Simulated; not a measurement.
Consider TiO2 (I4/m).

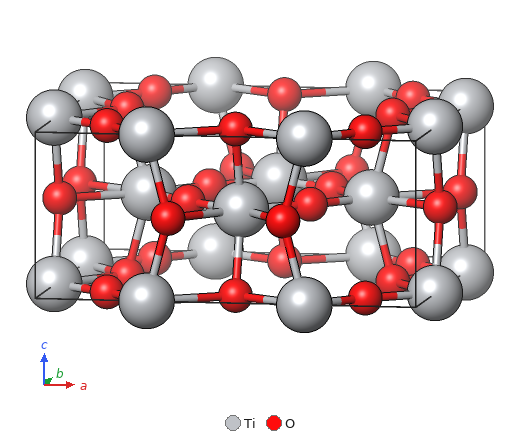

The structure (titanium light grey, oxygen red). Some periodic images of atoms are drawn too.

It takes space group I4/m (No. 87, tetragonal). The conventional cell has a = 8.702 Å, b = 8.702 Å, c = 3.775 Å, α = 90.00°, β = 90.00°, γ = 90.00°. Ti has 6 O at 1.80 to 2.26 Å nearest. O has 4 Ti at 1.95 to 2.26 Å nearest. Nearest to O lie 2 Ti at 1.80 to 1.81 Å. Farther neighbours and most contacts between anions are not listed.

```
Ti O
1.0
    -4.35076    4.35076    1.88756
     4.35076   -4.35076    1.88756
     4.35076    4.35076   -1.88756
Ti O
4 8
Direct
  0.29228 0.00286 0.29514
  0.00286 0.70772 0.71057
  0.99714 0.29228 0.28943
  0.70772 0.99714 0.70486
  0.49886 0.15078 0.64965
  0.16166 0.84040 0.00206
  0.15078 0.50114 0.65192
  0.15960 0.16166 0.32126
  0.84040 0.83834 0.67874
  0.84922 0.49886 0.34808
  0.83834 0.15960 0.99794
  0.50114 0.84922 0.35035
```

The cell and positions are those that the Materials Project relaxed with its own functionals (PBE, PBE+U or r2SCAN), kept fixed. This is not the form that TiO2 usually takes at ambient conditions. At the settings of the band run the largest force is still 0.18 eV/Å.

Gaps computed with an electronic-structure code without a self-energy: LDA 1.53 eV, HSE06 3.02 eV and PBE0 3.77 eV. The mean ε∞ by LDA perturbation theory is 6.22.

Estimate the G0W0@LDA gap with 4×4×4 mesh, 783 empty bands, screening to 180 eV, PAW set soft_1 files.

About 3.26 eV: on its mesh the run moves the gap from 1.53 eV by +1.73 eV. Among the scalar-relativistic levels given, HSE06 is nearest (−0.24 eV). One-shot corrections scale roughly with one over ε∞, here 0.16. Bands and cutoff are finite, so the gap is not at the basis limit. The miss can reach some tenths of an eV and take either sign; the mesh is an error of its own.

Wall times in the study that this comes from, which may hold more runs than are used here (TiO2, 12 atoms, cutoff 420 eV), all on 1 × NVIDIA H100 80GB HBM3 (shared by up to 6 runs) with 3 threads of AMD EPYC 7R13 (Zen 3), shared host:

| run | level | k-mesh | empty bands | screening cutoff | frequencies | wall time |
| --- | --- | --- | --- | --- | --- | --- |
| SCF and bands | LDA | 6×6×6 | – | – | – | 16 s |
| G0W0 | LDA | 4×4×4 | 783 | 180 eV | contour deformation | 1.9 min |
| SCF and bands | HSE06 | 4×4×4 | – | – | – | 46 s |
| dielectric response | LDA | 6×6×6 | – | – | – | 1.9 min |
| SCF and bands | PBE0 | 4×4×4 | – | – | – | 47 s |

[Paths, hosts, dates, memory and timing lines, banners, echoed tables and standing remarks are left out of the program output.]

[Logs are printed without paths, hosts, clocks, repeated set-up lines and the standing remarks that a program may print on its own settings, such as how far it seeks lower states.]

[Runs of the session that timed out or met a known fault of the program may be left out.]

[Cells called generated may have been cut or substituted from an entry of the Crystallography Open Database or the Materials Project.]

[Hosts, paths, dates, database ids (printed as entryN), source tags and the programs' standing remarks are cut or masked in the printed files.]
